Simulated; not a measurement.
Run report: BiSb, geometry relaxation

System: BiSb (R3m, 2 atoms in the cell).
Method: DFT revPBE + D3(BJ), scalar-relativistic, plane waves, PAW, no spin polarisation.

The structure derives from a Materials Project entry. It belongs to a series of runs on one base structure; here: volume 31.754 Å³/atom.

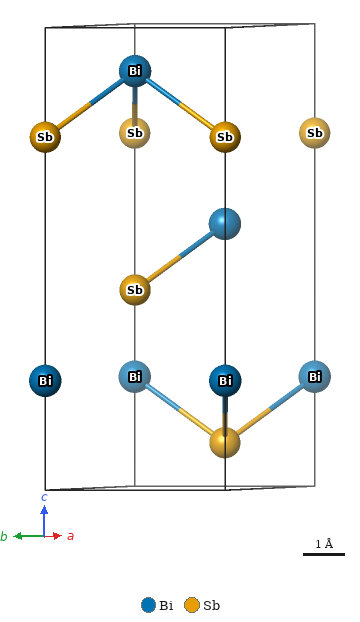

Figure 1. The structure as given in the input (ball-and-stick view of the cell 3 times as large as that of the calculation, set on its symmetry axes, seen at an oblique angle). An atom can appear more than once, as a periodic image.

Key numbers:

```tsv
quantity	value
outcome	converged
space group (tolerance 0.01 Å)	R3m (160)
electrons treated	30
free energy	−18900.0373 eV
dispersion energy	−1.7685 eV
Fermi energy	10.306 eV
gap on the k-point mesh	0.08 eV
pressure	0.03 GPa
final volume	63.51 Å³
largest force (length of the vector) at the end	0.001 eV/Å
final cell	a = 4.550 Å, b = 4.550 Å, c = 4.550 Å, α = 57.98°, β = 57.98°, γ = 57.98°
hardware	4 threads of Arm Neoverse V1, 24 GiB of memory available, shared host
wall time	5.6 s (CPU time 20 s)
peak memory	0.41 GiB
```

Notes:

Spin–orbit coupling is left out, which matters for Bi.

The input:
```yaml
crystal:
  lattice:
    - [2.2036176241, 1.2722592284, 3.7754343232]
    - [-2.2036176241, 1.2722592284, 3.7754343232]
    - [0.0, -2.5445184569, 3.7754343232]
  atoms:
    - { symbol: Bi, position: [0.2365864455, 0.2365864455, 0.2365864455] }
    - { symbol: Sb, position: [0.7634122045, 0.7634122045, 0.7634122045] }
basis:
  ecutwfc: 420
  ecutrho_ratio: 4
kpoints:
  mp_grid: { grid: [6, 6, 6] }
hamiltonian:
  xc: revpbe
  dispersion: d3bj
scf:
  occupations: { method: gaussian, width: 0.05 }
output:
  forces: true
  stress: true
  eigenvalues: true
relax:
  f_tol: 0.01
  max_steps: 40
  cell: { stress_tol: 0.1, fix: [volume] }
```

Run as:
```bash
dft run input.yaml --threads 4 --pin off --max-ram 8192MiB --backend cpu --events-out ev --progress --plain --runs-dir out
```

Log:
```
Engine: dft, aarch64-unknown-linux-gnu
Pseudopotentials: kind: paw
Pseudopotential: Bi, paw, valence charge 15, recommended cutoff 420 eV (normal), Bi.paw
Pseudopotential: Sb, paw, valence charge 15, recommended cutoff 420 eV (normal), Sb.paw
Functional definition: revPBE
  parameter kappa = 1.245
  parameter beta = 0.06672455060314922
  exchange = pbe_x(kappa = kappa, mu = beta*pi^2/3)
  correlation = pbe_c(beta = beta)
Crystal: 2 atoms, lattice volume = 63.508 Å³
Basis set: ecut = 420 eV, 1267 PW (Γ), exchange–correlation on 64×64×64 points (8 copies of the dense FFT grid, shifted against one another)
Bands: 19, of which v1, the nominal top of the filled ones, is band 15 counted from 1 (14 counted from 0)
Symmetry: 6 space group operations
Space group: R3m (ITA 160), of the structure as read, at distance tolerance 4.0e-5 Å
k-points: 32 of 216 (time reversal used)
Non-local potential: Bi, projectors of the file, l = 0: 2, l = 1: 2, l = 2: 2, l = 3: 2
Non-local potential: Sb, projectors of the file, l = 0: 2, l = 1: 2, l = 2: 2, l = 3: 2
PAW form: soft (Blöchl's): semilocal exchange-correlation on the pseudo side does not see the compensation charge
PAW frozen core: Bi, regenerated for the run's functional, and the local potential with it (the file was generated under x = pbe(κ = 0.804, μ = 0.2195149727645171), c = pbe(β = 0.06672455060314922))
PAW frozen core: Sb, regenerated for the run's functional, and the local potential with it (the file was generated under x = pbe(κ = 0.804, μ = 0.2195149727645171), c = pbe(β = 0.06672455060314922))
PAW one-centre angular grid: Bi, 590 points (default); XC on 64 Gauss nodes
PAW one-centre angular grid: Sb, 590 points (default); XC on 64 Gauss nodes
Initial density: superposition of atomic densities (neutral atoms: chi_scale 0, normalization atom), corrected by the library's trained network
Initial wavefunctions: pseudopotential atomic-orbital guess
Functional: x = revpbe(κ = 1.245, μ = 0.2195149727645171), c = pbe(β = 0.06672455060314922)
SCF iter   1: F=—  HF=-18900.038352 eV  |F-HF|=—  |Δ(HF+E_count)|=         —  Δρ=2.28e-3  dr2=2.13e-3  ethr=1.77e-3  ⟨swp⟩=6.4  Hψ=3179  notcnv=0
preconditioner: auto → none  [insulator: Δε(μ)=0.072 eV  Ē_g=8.896 eV  σ=0.050 eV  W_gap=0.68  n_scr=14 (ndim 8)  ℏωp=14.7 eV  f_vac=0.001  D(μ)=0.52/eV (n_scr^D=0)  ε∞_Penn≈3.7]
SCF iter   2: F=—  HF=-18900.036837 eV  |F-HF|=—  |Δ(HF+E_count)|=   1.52e-3  Δρ=7.60e-4  dr2=2.72e-4  ethr=7.11e-6  ⟨swp⟩=2.1  Hψ=1371  notcnv=0
SCF iter   3: F=—  HF=-18900.036923 eV  |F-HF|=—  |Δ(HF+E_count)|=   8.61e-5  Δρ=3.93e-4  dr2=5.91e-5  ethr=9.07e-7  ⟨swp⟩=2.9  Hψ=1091  notcnv=0
SCF iter   4: F=—  HF=-18900.036976 eV  |F-HF|=—  |Δ(HF+E_count)|=   5.34e-5  Δρ=7.21e-5  dr2=2.72e-6  ethr=1.97e-7  ⟨swp⟩=2.9  Hψ=1058  notcnv=0
SCF iter   5: F=—  HF=-18900.036976 eV  |F-HF|=—  |Δ(HF+E_count)|=   3.51e-7  Δρ=2.24e-5  dr2=4.37e-7  ethr=9.08e-9  ⟨swp⟩=2.0  Hψ=1088  notcnv=0
SCF iter   6: F=-18900.036976 eV  HF=-18900.036976 eV  |F-HF|=8.71e-9  |Δ(HF+E_count)|=   9.35e-8  Δρ=4.15e-6  dr2=7.37e-9  ethr=3.33e-10  ⟨swp⟩=7.0  Hψ=3281  notcnv=0
SCF 1 converged in 6 iterations: F = -18900.036976 eV  dr2 = 7.37e-9
  greatest PAW one-centre occupation: 0.995 electrons in one spin orbital (limit 2), on the Sb atom at site 1 (counted from 0), in its partial waves of l = 2
relax step   1: F+E_penalty+E_count = -18900.03697556 eV  Δ(F+E_penalty+E_count) = +0.000e0 eV  max|allowed force component| = 5.285e-2 eV/Å  Δτ_max = 0.0000 Å  P = -0.084 GPa  Ω = 63.508 Å³  fix = [volume]  reactions: volume -0.084 GPa  (6 SCF iters, dr2 threshold 1.00e-7 eV, accepted)
Initial density: handed on by an earlier stage of this run
Initial wavefunctions: those handed on with the density
iter 1 solved again at ethr=2.75e-7 eV; its pass at ethr=3.10e-3 eV (dr2=8.25e-5 eV) is discarded
SCF iter   1: F=—  HF=-18900.037162 eV  |F-HF|=—  |Δ(HF+E_count)|=         —  Δρ=3.82e-4  dr2=7.51e-5  ethr=2.75e-7  ⟨swp⟩=3.3  Hψ=3861  notcnv=0
preconditioner: auto → none  [insulator: Δε(μ)=0.083 eV  Ē_g=8.909 eV  σ=0.050 eV  W_gap=0.75  n_scr=14 (ndim 8)  ℏωp=14.7 eV  f_vac=0.001  D(μ)=0.44/eV (n_scr^D=0)  ε∞_Penn≈3.7]
SCF iter   2: F=—  HF=-18900.037151 eV  |F-HF|=—  |Δ(HF+E_count)|=   1.11e-5  Δρ=1.87e-4  dr2=1.15e-5  ethr=2.50e-7  ⟨swp⟩=2.8  Hψ=927  notcnv=0
SCF iter   3: F=—  HF=-18900.037152 eV  |F-HF|=—  |Δ(HF+E_count)|=   1.41e-6  Δρ=4.51e-5  dr2=1.23e-6  ethr=3.83e-8  ⟨swp⟩=2.1  Hψ=1071  notcnv=0
iter 4 did not close the SCF: its close was put off for the readings that it lacked (scf_convergence_deferred on its scf_iter line)
SCF iter   4: F=-18900.037152 eV  HF=-18900.037152 eV  |F-HF|=2.12e-9  |Δ(HF+E_count)|=   2.12e-9  Δρ=9.22e-6  dr2=4.33e-8  ethr=4.10e-9  ⟨swp⟩=2.0  Hψ=928  notcnv=0
iter 5 did not close the SCF: its close was put off for the readings that it lacked (scf_convergence_deferred on its scf_iter line)
SCF iter   5: F=-18900.037152 eV  HF=-18900.037152 eV  |F-HF|=7.49e-10  |Δ(HF+E_count)|=   1.34e-8  Δρ=2.75e-6  dr2=2.99e-9  ethr=1.44e-10  ⟨swp⟩=2.0  Hψ=1089  notcnv=0
SCF iter   6: F=-18900.037152 eV  HF=-18900.037152 eV  |F-HF|=7.64e-11  |Δ(HF+E_count)|=   1.37e-9  Δρ=5.81e-7  dr2=1.45e-10  ethr=9.97e-12  ⟨swp⟩=1.4  Hψ=1868  notcnv=0
SCF 2 converged in 6 iterations: F = -18900.037152 eV  dr2 = 1.45e-10
relax step   2: F+E_penalty+E_count = -18900.03715197 eV  Δ(F+E_penalty+E_count) = -1.764e-4 eV  max|allowed force component| = 3.626e-2 eV/Å  Δτ_max = 0.0093 Å  P = +0.100 GPa  Ω = 63.508 Å³  energy of the carried Pulay correction = +4.346e-18 eV  fix = [volume]  reactions: volume +0.100 GPa  (6 SCF iters, dr2 threshold 1.75e-7 eV, accepted)
iter 1 solved again at ethr=4.53e-8 eV; its pass at ethr=3.10e-3 eV (dr2=1.36e-5 eV) is discarded
SCF iter   1: F=—  HF=-18900.037304 eV  |F-HF|=—  |Δ(HF+E_count)|=         —  Δρ=1.54e-4  dr2=1.25e-5  ethr=4.53e-8  ⟨swp⟩=3.2  Hψ=3754  notcnv=0
preconditioner: auto → none  [insulator: Δε(μ)=0.076 eV  Ē_g=8.904 eV  σ=0.050 eV  W_gap=0.70  n_scr=14 (ndim 8)  ℏωp=14.7 eV  f_vac=0.001  D(μ)=0.49/eV (n_scr^D=0)  ε∞_Penn≈3.7]
SCF iter   2: F=—  HF=-18900.037301 eV  |F-HF|=—  |Δ(HF+E_count)|=   2.96e-6  Δρ=7.59e-5  dr2=1.89e-6  ethr=4.15e-8  ⟨swp⟩=2.9  Hψ=943  notcnv=0
SCF iter   3: F=—  HF=-18900.037301 eV  |F-HF|=—  |Δ(HF+E_count)|=   2.20e-7  Δρ=1.87e-5  dr2=2.14e-7  ethr=6.31e-9  ⟨swp⟩=2.3  Hψ=1097  notcnv=0
iter 4 did not close the SCF: its close was put off for the readings that it lacked (scf_convergence_deferred on its scf_iter line)
SCF iter   4: F=-18900.037301 eV  HF=-18900.037301 eV  |F-HF|=8.48e-10  |Δ(HF+E_count)|=   1.12e-9  Δρ=3.80e-6  dr2=7.25e-9  ethr=7.13e-10  ⟨swp⟩=2.0  Hψ=928  notcnv=0
iter 5 did not close the SCF: its close was put off for the readings that it lacked (scf_convergence_deferred on its scf_iter line)
SCF iter   5: F=-18900.037301 eV  HF=-18900.037301 eV  |F-HF|=1.75e-10  |Δ(HF+E_count)|=   2.11e-9  Δρ=1.13e-6  dr2=4.94e-10  ethr=2.42e-11  ⟨swp⟩=2.0  Hψ=1089  notcnv=0
SCF iter   6: F=-18900.037301 eV  HF=-18900.037301 eV  |F-HF|=3.64e-12  |Δ(HF+E_count)|=  2.87e-10  Δρ=2.37e-7  dr2=2.45e-11  ethr=1.65e-12  ⟨swp⟩=1.0  Hψ=1825  notcnv=0
SCF 3 converged in 6 iterations: F = -18900.037301 eV  dr2 = 2.45e-11
relax step   3: F+E_penalty+E_count = -18900.03730111 eV  Δ(F+E_penalty+E_count) = -1.491e-4 eV  max|allowed force component| = 6.042e-4 eV/Å  Δτ_max = 0.0038 Å  P = +0.025 GPa  Ω = 63.508 Å³  fix = [volume]  reactions: volume +0.025 GPa  (6 SCF iters, dr2 threshold 8.22e-8 eV, accepted)
Initial wavefunctions: pseudopotential atomic-orbital guess (no wavefunctions were taken with the density)
iter 1 solved again at ethr=4.59e-7 eV; its pass at ethr=3.10e-3 eV (dr2=1.38e-4 eV) is discarded
SCF iter   1: F=—  HF=-18900.037300 eV  |F-HF|=—  |Δ(HF+E_count)|=         —  Δρ=1.98e-6  dr2=1.36e-9  ethr=4.59e-7  ⟨swp⟩=4.0  Hψ=5084  notcnv=0
eigensolver tolerance schedule: the retry pair's looser diagonalisation over-reported the residual by 100917.57 of it (diagonalisation noise at an unbounded share of the residual, at the tolerance the schedule requests for it); recorded, not acted on — ethr = c·dr2/N_el stays at c = 1.0e-1
preconditioner: auto → none  [insulator: Δε(μ)=0.076 eV  Ē_g=8.904 eV  σ=0.050 eV  W_gap=0.71  n_scr=14 (ndim 8)  ℏωp=14.7 eV  f_vac=0.001  D(μ)=0.49/eV (n_scr^D=0)  ε∞_Penn≈3.7]
SCF iter   2: F=—  HF=-18900.037293 eV  |F-HF|=—  |Δ(HF+E_count)|=   7.14e-6  Δρ=1.14e-6  dr2=6.25e-10  ethr=4.54e-12  ⟨swp⟩=4.1  Hψ=1748  notcnv=0
SCF iter   3: F=—  HF=-18900.037293 eV  |F-HF|=—  |Δ(HF+E_count)|=  5.46e-11  Δρ=7.50e-7  dr2=1.96e-10  ethr=2.08e-12  ⟨swp⟩=2.0  Hψ=942  notcnv=0
iter 4 did not close the SCF: its close was put off for the readings that it lacked (scf_convergence_deferred on its scf_iter line)
SCF iter   4: F=-18900.037293 eV  HF=-18900.037293 eV  |F-HF|=3.64e-12  |Δ(HF+E_count)|=  1.13e-10  Δρ=1.40e-7  dr2=1.28e-11  ethr=1.00e-12  ⟨swp⟩=2.0  Hψ=933  notcnv=0
iter 5 did not close the SCF: its close was put off for the readings that it lacked (scf_convergence_deferred on its scf_iter line)
SCF iter   5: F=-18900.037293 eV  HF=-18900.037293 eV  |F-HF|=1.09e-11  |Δ(HF+E_count)|=  7.28e-12  Δρ=8.19e-8  dr2=5.62e-12  ethr=1.00e-12  ⟨swp⟩=1.0  Hψ=608  notcnv=0
iter 6 did not close the SCF: its close was put off for the readings that it lacked (scf_convergence_deferred on its scf_iter line)
SCF iter   6: F=-18900.037293 eV  HF=-18900.037293 eV  |F-HF|=0.00e0  |Δ(HF+E_count)|=  3.64e-12  Δρ=5.07e-8  dr2=2.24e-12  ethr=1.00e-12  ⟨swp⟩=1.0  Hψ=608  notcnv=0
iter 7 did not close the SCF: its close was put off for the readings that it lacked (scf_convergence_deferred on its scf_iter line)
SCF iter   7: F=-18900.037293 eV  HF=-18900.037293 eV  |F-HF|=3.64e-12  |Δ(HF+E_count)|=  7.28e-12  Δρ=1.95e-8  dr2=3.23e-13  ethr=1.00e-12  ⟨swp⟩=1.0  Hψ=608  notcnv=0
SCF iter   8: F=-18900.037293 eV  HF=-18900.037293 eV  |F-HF|=7.28e-12  |Δ(HF+E_count)|=    0.00e0  Δρ=5.17e-9  dr2=1.95e-14  ethr=1.00e-12  ⟨swp⟩=2.0  Hψ=1499  notcnv=0
SCF 4 converged in 8 iterations: F = -18900.037293 eV  dr2 = 1.95e-14
relax step   4: F+E_penalty+E_count = -18900.03729328 eV  Δ(F+E_penalty+E_count) = +7.823e-6 eV  max|allowed force component| = 6.048e-4 eV/Å  Δτ_max = 0.0000 Å  P = +0.025 GPa  Ω = 63.508 Å³  fix = [volume]  reactions: volume +0.025 GPa  stress off target by 1.58e-3 GPa on what of the cell is left free  SCF on the basis re-selected at this cell (its energy is not comparable with the rows above)  (8 SCF iters)
```

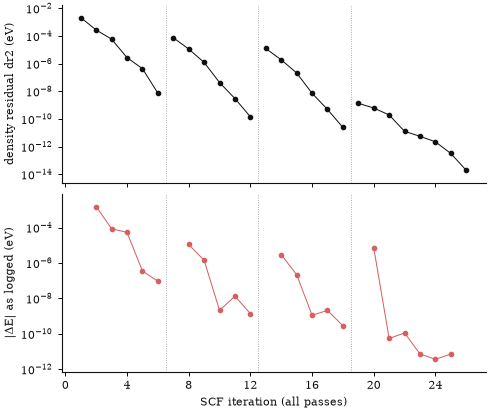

Figure 2. Convergence of the self-consistent field: density residual dr2 and size of the energy change against the SCF iteration. The dotted lines part the SCF passes of the relaxation: geometry steps, rejected trials and re-solves on a re-selected basis. The passes take 6, 6, 6 and 8 iterations.

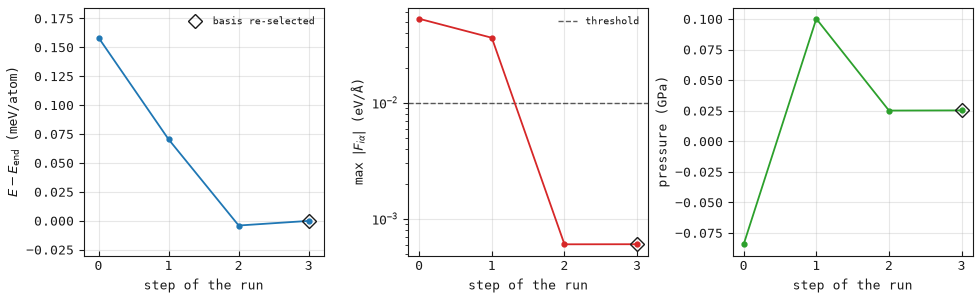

Figure 3. Progress of the relaxation, step by step (the first geometry is step 0 here and step 1 in the log). After 2 geometry steps the energy has fallen by 0.2 meV per atom. Largest force component: 0.053 eV/Å at the start, 0.0006 eV/Å at the end. The pressure goes from −0.08 to 0.03 GPa. The largest moves relative to the cell, 0.006 Å, are those of Bi1 and Sb2. By element the largest moves are Sb 0.006 Å, Bi 0.006 Å. Among the contacts that change: Bi1–Sb2 2.997 → 2.992 Å. The space group stays R3m (No. 160). A last SCF at the same geometry on a re-selected plane-wave basis shifts the energy by +0.0 meV per atom. (Atoms are counted from 1 in the order of the input.)

```
basis re-selected at this cell: Δ(F+E_penalty+E_count) = +7.823e-6 eV, ΔP = +0.000 GPa vs the last step (what re-selecting the basis moved, of the pressure what is left beyond the Pulay correction that the steps carried, after the strain that the cell walked since its last selection, with what the two solves' SCF thresholds leave and, on support functions, any second-order correction that the steps lacked; it is no measure of the basis error at this ecutwfc). This SCF's stress stands 1.58e-3 GPa from its target on what of the cell is left free (relax.cell.stress_tol is 1.00e-1 GPa) and its largest allowed force component is 6.05e-4 eV/Å (relax.f_tol is 1.00e-2 eV/Å): within both
SCF converged after 8 iterations
Free energy (F): -18900.037293 eV
Harris-Foulkes:  -18900.037293 eV  (|F-HF|=7.28e-12)
Internal energy: -18900.036682 eV  (E = F + TS)
E sigma→0 (E₀):  -18900.036988 eV
Entropy (-TS):   -0.000611 eV (-0.305 meV/atom)
Fermi energy:    10.305921 eV
--- Per-component energies (eV) ---
  E_band       = -264.191355
  E_kinetic    = 509.660649
  E_local      = -3108.776151  (includes V_loc(G=0)·N_el)
  E_nonlocal   = 921.977641
  E_hartree    = 1217.006568
  E_xc         = -290.347155
  E_vxc        = -240.723752  (∫ρ·V_xc dr)
  E_paw        = -15256.037908  (= ΣΔE_a)
  E_vpaw       = -780.342460  (= ΣTr[D̂ρ^β])
  E_aug_tail   = -0.000418  (compensation charges beyond the density's cutoff)
  E_ewald      = -2891.785509
  E_disp       = -1.768543  (pairwise vdW)
  E_core_change = 0.034144  (= ΣΔE_core)
  E_smearing   = -0.000611  (= −TS)
  E_closure    = 0.000000  (closes the sum)
  Σ components = -18900.037293   (vs F -18900.037293, Δ=0.00e0)
--- Forces (eV/Å), atoms counted from 1 ---
  atom   1  Bi     0.00000000     0.00000000    -0.00060483
  atom   2  Sb    -0.00000000    -0.00000000     0.00060479
  max |Σ_I F_I| component: 4.47e-8 eV/Å
--- Stress (GPa, compression-positive) ---
        0.024552       0.000000      -0.000000
        0.000000       0.024552      -0.000000
       -0.000000      -0.000000       0.026918
  P = ⅓ Tr σ = 0.0253 GPa (0.253 kbar)
--- Band table (eV; the first three rows and the last of 32) ---
  k-point 0: bands = ["-18.6229", "-18.6229", "-18.6055", "-18.6055", "-18.5959", "-12.6625", "-12.6625", "-12.6530", "-12.6527", "-12.6527", "-2.7182", "4.4863", "8.6418", "8.8479", "8.8479", "12.9688", "13.3861", "13.3861", "15.7490"]
  k-point 1: bands = ["-18.6224", "-18.6218", "-18.6052", "-18.6051", "-18.5953", "-12.6660", "-12.6630", "-12.6530", "-12.6522", "-12.6506", "-2.4405", "3.6076", "8.7168", "8.8444", "9.1163", "12.3483", "12.6054", "12.6495", "15.2197"]
  k-point 2: bands = ["-18.6214", "-18.6196", "-18.6045", "-18.6044", "-18.5941", "-12.6731", "-12.6666", "-12.6530", "-12.6486", "-12.6460", "-1.6564", "1.9121", "8.8664", "8.9041", "9.5487", "11.0972", "11.3689", "11.4938", "16.3032"]
  k-point 31: bands = ["-18.6216", "-18.6216", "-18.6025", "-18.6025", "-18.5947", "-12.6724", "-12.6724", "-12.6510", "-12.6465", "-12.6465", "-1.2911", "1.0654", "9.4945", "9.4945", "9.7220", "10.6582", "10.6582", "11.2294", "17.7479"]
--- Relaxed structure (3 steps of the walk, 3 accepted, 1 SCFs on fresh bases) ---
  F+E_penalty+E_count = -18900.03729328 eV   max|allowed force component| = 6.048e-4 eV/Å   (the final SCF, on the basis selected at the relaxed cell)
  cell:  # Å, volume = 63.5082 Å³
    - [2.205042816385112, 1.27308206359795, 3.7705555235147514]
    - [-2.205042816385112, 1.27308206359795, 3.7705555235147514]
    - [-1.476615211436755e-33, -2.5461641272458353, 3.770555523497891]
  atoms:
    - { symbol: Bi, position: [0.23609740108018967, 0.23609740108018967, 0.2360974010801897] }
    - { symbol: Sb, position: [0.7639012489198101, 0.7639012489198101, 0.7639012489198103] }
```

Trajectory as extended XYZ (Å, eV, eV/Å), 4 frames, from step=1 to step=4:
```
2
Lattice="2.2036 1.2723 3.7754 -2.2036 1.2723 3.7754 0.0000 -2.5445 3.7754" Properties=species:S:1:pos:R:3:forces:R:3 step=1 energy=-18900.03698 pressure_GPa=-0.08
Bi    0.0000    0.0000    2.6797    0.0000   0.0000  -0.0529
Sb    0.0000    0.0000    8.6466    0.0000   0.0000   0.0528
2
Lattice="2.2060 1.2737 3.7671 -2.2060 1.2737 3.7671 0.0000 -2.5473 3.7671" Properties=species:S:1:pos:R:3:forces:R:3 step=2 energy=-18900.03715 pressure_GPa=0.10
Bi    0.0000    0.0000    2.6644    0.0000   0.0000   0.0363
Sb    0.0000    0.0000    8.6369    0.0000   0.0000  -0.0363
2
Lattice="2.2050 1.2731 3.7706 -2.2050 1.2731 3.7706 0.0000 -2.5462 3.7706" Properties=species:S:1:pos:R:3:forces:R:3 step=3 energy=-18900.03730 pressure_GPa=0.03
Bi    0.0000    0.0000    2.6707    0.0000   0.0000  -0.0006
Sb    0.0000    0.0000    8.6410    0.0000   0.0000   0.0006
2
Lattice="2.2050 1.2731 3.7706 -2.2050 1.2731 3.7706 0.0000 -2.5462 3.7706" Properties=species:S:1:pos:R:3:forces:R:3 step=4 energy=-18900.03729 pressure_GPa=0.03
Bi    0.0000    0.0000    2.6707    0.0000   0.0000  -0.0006
Sb    0.0000    0.0000    8.6410    0.0000   0.0000   0.0006
```
